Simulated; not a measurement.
# BH3 (singlet): wave-function methods side by side at scale of all distances = 1.283, cc-pVDZ, part 2 of 2

Gaussian basis; cc-pVDZ, core rule «outside noble gas», up to 1 orbitals frozen. Earlier steps stand in the parts before.

### 10 CASSCF and MRCISD+Q, 6 electrons in 7 orbitals

in.yaml

```yaml
crystal:
  periodic: [false, false, false]
  atoms:
    - {symbol: B, position_ang: [0.000000, 0.000000, 0.000000]}
    - {symbol: H, position_ang: [1.531102, 0.018675, -0.000331]}
    - {symbol: H, position_ang: [-0.781725, 1.316631, -0.003640]}
    - {symbol: H, position_ang: [-0.749378, -1.335306, 0.003971]}
basis:
  gaussian: {orbitals: cc-pVDZ}
correlation: {method: fic_mrcisd_q, electrons: outside_noble_gas, active_space: {window: {electrons: 6, orbitals: 7}, shells: [{species: B, l: s, shell: 2}, {species: B, l: p, shell: 2}, {species: H, l: s, shell: 1}]}}
```

Run with:

```sh
> dft run in.yaml --threads 1 --pin off --events-out ev --progress --plain --max-ram 2393MiB
```

Output (excerpt; [...] marks lines left out):

```text
Functional definition: HF
  name "HF"
  cite "Fock, Z. Phys. 61, 126 (1930) doi:10.1007/BF01340294"
  parent pbe
[...]
524 factors; integrals over basis functions are off by at most 1.5e-7 eV
[...]
mean field -715.43479285 eV, -26.2917436983 hartree, gradient 5.7e-6 eV, S^2 0.000000; 0 other end points of the search recorded, 0 dependent functions left out
reference -715.43479285 eV, -26.2917436983 hartree; 4, 4 occupied and 25, 25 virtual orbitals, 524 factors
state -717.46240381 eV, -26.3662570266 hartree
contracted CI cycle   1: correlation 0.00000000 eV, 0.0000000000 hartree, residual 9.28e0 eV
contracted CI cycle   2: correlation -1.40316385 eV, -0.0515653203 hartree, residual 2.18e0 eV
contracted CI cycle   3: correlation -1.47977203 eV, -0.0543806189 hartree, residual 5.53e-1 eV
contracted CI cycle   4: correlation -1.48475800 eV, -0.0545638499 hartree, residual 1.61e-1 eV
contracted CI cycle   5: correlation -1.48514872 eV, -0.0545782089 hartree, residual 4.96e-2 eV
contracted CI cycle   6: correlation -1.48518632 eV, -0.0545795904 hartree, residual 1.66e-2 eV
contracted CI cycle   7: correlation -1.48518995 eV, -0.0545797241 hartree, residual 5.02e-3 eV
contracted CI cycle   8: correlation -1.48519035 eV, -0.0545797385 hartree, residual 1.71e-3 eV
contracted CI cycle   9: correlation -1.48519039 eV, -0.0545797403 hartree, residual 5.69e-4 eV
state -717.46240381 eV, -26.3662570266 hartree; corrected -718.99243477 eV, -26.4224846271 hartree
Total energy: -718.99243477 eV, -26.4224846271 hartree
Checks for a lower state left out: starts, orbital_swaps
```

Wall time 0.84 s (1 thread of Arm Neoverse V2, shared host).

From the report: 321 determinants; active occupations 1.96, 1.95, 1.95, 0.06, 0.04, 0.04, 0.01.

### 11 CASSCF and MRCISD+Q(relaxed), 6 electrons in 7 orbitals

in.yaml

```yaml
crystal:
  periodic: [false, false, false]
  atoms:
    - {symbol: B, position_ang: [0.000000, 0.000000, 0.000000]}
    - {symbol: H, position_ang: [1.531102, 0.018675, -0.000331]}
    - {symbol: H, position_ang: [-0.781725, 1.316631, -0.003640]}
    - {symbol: H, position_ang: [-0.749378, -1.335306, 0.003971]}
basis:
  gaussian: {orbitals: cc-pVDZ}
correlation: {method: fic_mrcisd_q_relaxed, electrons: outside_noble_gas, active_space: {window: {electrons: 6, orbitals: 7}, shells: [{species: B, l: s, shell: 2}, {species: B, l: p, shell: 2}, {species: H, l: s, shell: 1}]}}
```

The command is unchanged.

Output (excerpt; [...] marks lines left out):

```text
Functional definition: HF
  name "HF"
  cite "Fock, Z. Phys. 61, 126 (1930) doi:10.1007/BF01340294"
  parent pbe
[...]
524 factors; integrals over basis functions are off by at most 1.5e-7 eV
[...]
mean field -715.43479285 eV, -26.2917436983 hartree, gradient 5.7e-6 eV, S^2 0.000000; 0 other end points of the search recorded, 0 dependent functions left out
reference -715.43479285 eV, -26.2917436983 hartree; 4, 4 occupied and 25, 25 virtual orbitals, 524 factors
state -717.46240381 eV, -26.3662570266 hartree
contracted CI cycle   1: correlation 0.00000000 eV, 0.0000000000 hartree, residual 9.28e0 eV
contracted CI cycle   2: correlation -1.40316385 eV, -0.0515653203 hartree, residual 2.38e0 eV
contracted CI cycle   3: correlation -1.49474490 eV, -0.0549308620 hartree, residual 8.87e-1 eV
contracted CI cycle   4: correlation -1.50849104 eV, -0.0554360232 hartree, residual 4.31e-1 eV
contracted CI cycle   5: correlation -1.51179426 eV, -0.0555574144 hartree, residual 2.05e-1 eV
contracted CI cycle   6: correlation -1.51258241 eV, -0.0555863783 hartree, residual 9.20e-2 eV
contracted CI cycle   7: correlation -1.51272647 eV, -0.0555916724 hartree, residual 3.75e-2 eV
contracted CI cycle   8: correlation -1.51274917 eV, -0.0555925067 hartree, residual 1.52e-2 eV
contracted CI cycle   9: correlation -1.51275353 eV, -0.0555926668 hartree, residual 8.09e-3 eV
contracted CI cycle  10: correlation -1.51275498 eV, -0.0555927202 hartree, residual 4.26e-3 eV
contracted CI cycle  11: correlation -1.51275532 eV, -0.0555927325 hartree, residual 1.92e-3 eV
contracted CI cycle  12: correlation -1.51275538 eV, -0.0555927348 hartree, residual 7.62e-4 eV
state -717.46240381 eV, -26.3662570266 hartree; corrected -719.02305083 eV, -26.4236097468 hartree
Total energy: -719.02305083 eV, -26.4236097468 hartree
Checks for a lower state left out: starts, orbital_swaps
```

It took 1 s on 1 thread of Arm Neoverse V2, shared host.

From the report: 321 determinants; active occupations 1.96, 1.95, 1.95, 0.06, 0.04, 0.04, 0.01.

### 12 CASSCF and NEVPT2, 6 electrons in 7 orbitals

in.yaml

```yaml
crystal:
  periodic: [false, false, false]
  atoms:
    - {symbol: B, position_ang: [0.000000, 0.000000, 0.000000]}
    - {symbol: H, position_ang: [1.531102, 0.018675, -0.000331]}
    - {symbol: H, position_ang: [-0.781725, 1.316631, -0.003640]}
    - {symbol: H, position_ang: [-0.749378, -1.335306, 0.003971]}
basis:
  gaussian: {orbitals: cc-pVDZ}
correlation: {method: sc_nevpt2, electrons: outside_noble_gas, active_space: {window: {electrons: 6, orbitals: 7}, shells: [{species: B, l: s, shell: 2}, {species: B, l: p, shell: 2}, {species: H, l: s, shell: 1}]}}
```

Launched as before.

Output:

```text
Functional definition: HF
  name "HF"
  cite "Fock, Z. Phys. 61, 126 (1930) doi:10.1007/BF01340294"
  parent pbe
  exchange = exact_x
  correlation = 0
524 factors; integrals over basis functions are off by at most 1.5e-7 eV
mean field evaluation 1: about -714.8548 eV, gradient 9.5e0 eV
mean field evaluation 2: about -714.8542 eV, gradient 9.5e0 eV
mean field evaluation 4: about -715.4306 eV, gradient 7.5e-1 eV
mean field evaluation 8: about -715.4348 eV, gradient 1.0e-6 eV
mean field -715.43479285 eV, -26.2917436983 hartree, gradient 5.7e-6 eV, S^2 0.000000; 0 other end points of the search recorded, 0 dependent functions left out
reference -715.43479285 eV, -26.2917436983 hartree; 4, 4 occupied and 25, 25 virtual orbitals, 524 factors
state -717.46240381 eV, -26.3662570266 hartree
state -717.46240381 eV, -26.3662570266 hartree; corrected -718.50436494 eV, -26.4045483918 hartree
Total energy: -718.50436494 eV, -26.4045483918 hartree
Checks for a lower state left out: starts, orbital_swaps
```

It took 0.45 s on 1 thread of Arm Neoverse V2, shared host.

From the report: 321 determinants; active occupations 1.96, 1.95, 1.95, 0.06, 0.04, 0.04, 0.01.

### 13 Full CI

in.yaml: that of step 12 with these lines changed.

```diff
@@ -9,2 +9,2 @@
   gaussian: {orbitals: cc-pVDZ}
-correlation: {method: sc_nevpt2, electrons: outside_noble_gas, active_space: {window: {electrons: 6, orbitals: 7}, shells: [{species: B, l: s, shell: 2}, {species: B, l: p, shell: 2}, {species: H, l: s, shell: 1}]}}
+correlation: {method: fci, electrons: outside_noble_gas}
```

Same command.

Output:

```text
Functional definition: HF
  name "HF"
  cite "Fock, Z. Phys. 61, 126 (1930) doi:10.1007/BF01340294"
  parent pbe
  exchange = exact_x
  correlation = 0
524 factors; integrals over basis functions are off by at most 1.5e-7 eV
mean field evaluation 1: about -714.8548 eV, gradient 9.5e0 eV
mean field evaluation 2: about -714.8542 eV, gradient 9.5e0 eV
mean field evaluation 4: about -715.4306 eV, gradient 7.5e-1 eV
mean field evaluation 8: about -715.4348 eV, gradient 1.0e-6 eV
mean field -715.43479285 eV, -26.2917436983 hartree, gradient 5.7e-6 eV, S^2 0.000000; 0 other end points of the search recorded, 0 dependent functions left out
1 core orbitals not correlated: weight in the atoms' cores, before any rotation towards them, 1.000 or more for the frozen orbitals, at most 0.000 for the correlated occupied ones
reference -715.43479285 eV, -26.2917436983 hartree; 3, 3 occupied and 25, 25 virtual orbitals, 524 factors
state -719.00861116 eV, -26.4230790985 hartree
Total energy: -719.00861116 eV, -26.4230790985 hartree
```

Wall time 6 s (1 thread of Arm Neoverse V2, shared host); peak memory 0.3 GiB.

From the report: 2,701,046 determinants, symmetry A1.

### 14 How many determinants matter

Natural occupations of the FCI state about the gap (report; correlated orbitals 1 to 10): 1.946, 1.933, 1.933, 0.052, 0.036, 0.036, 0.016, 0.009, 0.009, 0.005. The count of effectively unpaired electrons, Σ n²(2 − n)², is 0.07; a single determinant of this spin has 0.

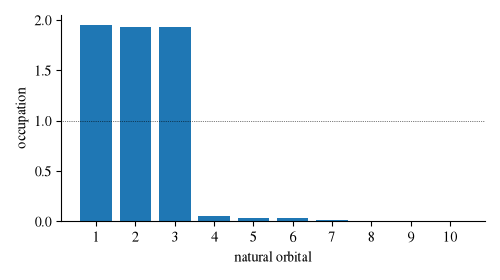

Natural occupations of the FCI state.

### 15 The ladder

The yardstick is full CI for this spin, exact in this basis with these frozen cores. Rows without a time come out of other runs: HF, MP2 and CCSD of CCSD(T), CCSDT of CCSDT(Q), CASSCF and MRCISD of the multireference runs.

Differences are taken before rounding.

```
                   method  energy from the lowest RHF (kcal/mol)  from FCI (kcal/mol)    time
                      RHF                                   0.00               +82.41        
                     RMP2                                 -62.09               +20.32        
                     CISD                                 -76.77                +5.64  0.42 s
                    RCCSD                                 -80.22                +2.19        
                 RCCSD(T)                                 -81.90                +0.51  0.15 s
                  BCCD(T)                                 -81.90                +0.51  0.18 s
                   RCCSDT                                 -82.37                +0.05        
                RCCSDT(Q)                                 -82.40                +0.01  0.51 s
                  RCCSDTQ                                 -82.41                 0.00   6.5 s
              CASSCF pair                                 -13.63               +68.79        
              NEVPT2 pair                                 -63.89               +18.52  0.15 s
              MRCISD pair                                 -78.48                +3.93        
            MRCISD+Q pair                                 -82.89                -0.47  0.27 s
           CASSCF valence                                 -46.76               +35.66        
           NEVPT2 valence                                 -70.79               +11.63  0.45 s
           MRCISD valence                                 -81.01                +1.41        
         MRCISD+Q valence                                 -82.04                +0.37  0.84 s
MRCISD+Q(relaxed) valence                                 -82.75                -0.33     1 s
                      FCI                                 -82.41                    0     6 s
```

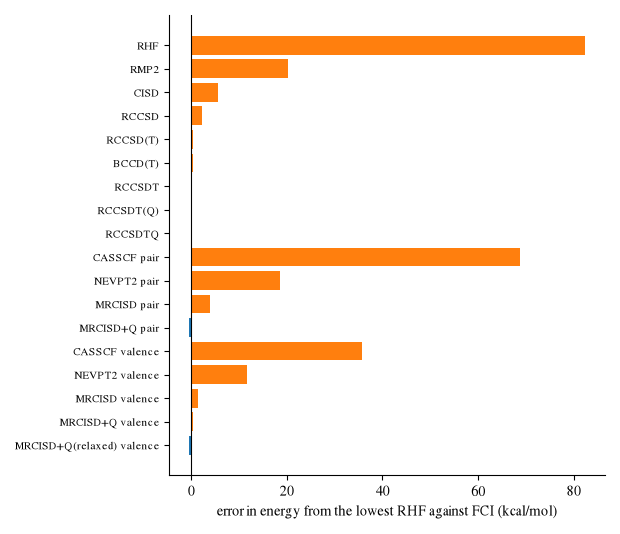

Deviations from FCI, method by method.

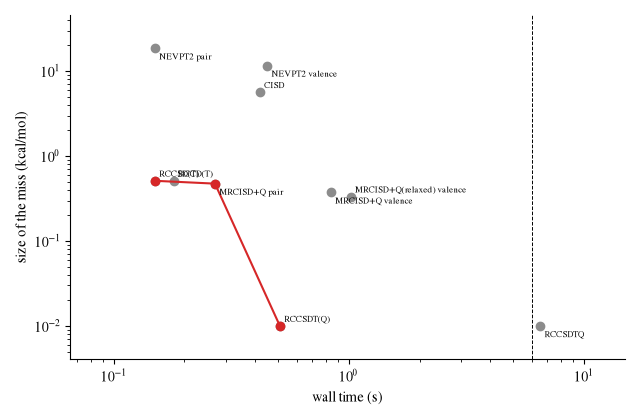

Miss against cost. Red marks the levels that no quicker level drawn beats (of those quicker than the yardstick), and the dashed line is the time of FCI. Misses under 0.01 kcal/mol are drawn at that value. Times are from a shared host. Runs this short are mostly start-up, so their order is noise.

### 16 Results

What follows sums up all 2 parts.

| quantity | value |
| --- | --- |
| FCI below the RHF energy | -3.5738 eV |
| RMP2 from FCI | +20.32 kcal/mol |
| RCCSD from FCI | +2.19 kcal/mol |
| RCCSD(T) from FCI | +0.51 kcal/mol |
| RCCSDT(Q) from FCI | +0.01 kcal/mol |
| NEVPT2 pair from FCI | +18.52 kcal/mol |
| MRCISD+Q pair from FCI | -0.47 kcal/mol |
| NEVPT2 valence from FCI | +11.63 kcal/mol |
| levels within 1 kcal/mol (43 meV) | RCCSD(T), BCCD(T), RCCSDT, RCCSDT(Q), RCCSDTQ, MRCISD+Q pair, MRCISD+Q valence, MRCISD+Q(relaxed) valence |
| T1 diagnostic | 0.010 |
| effectively unpaired electrons | 0.07 |

What this shows: RCCSD(T) lands +0.51 kcal/mol from the yardstick (0.6 % of the correlation energy). MRCISD+Q pair, MRCISD+Q(relaxed) valence fall below full CI: the +Q correction isn't variational, and the cores differ from full CI's. One determinant dominates. Of the multireference levels listed MRCISD+Q(relaxed) valence comes nearest in total energy (-0.33 kcal/mol), which doesn't show that its space is the better one. These misses are within one basis, not against nature.
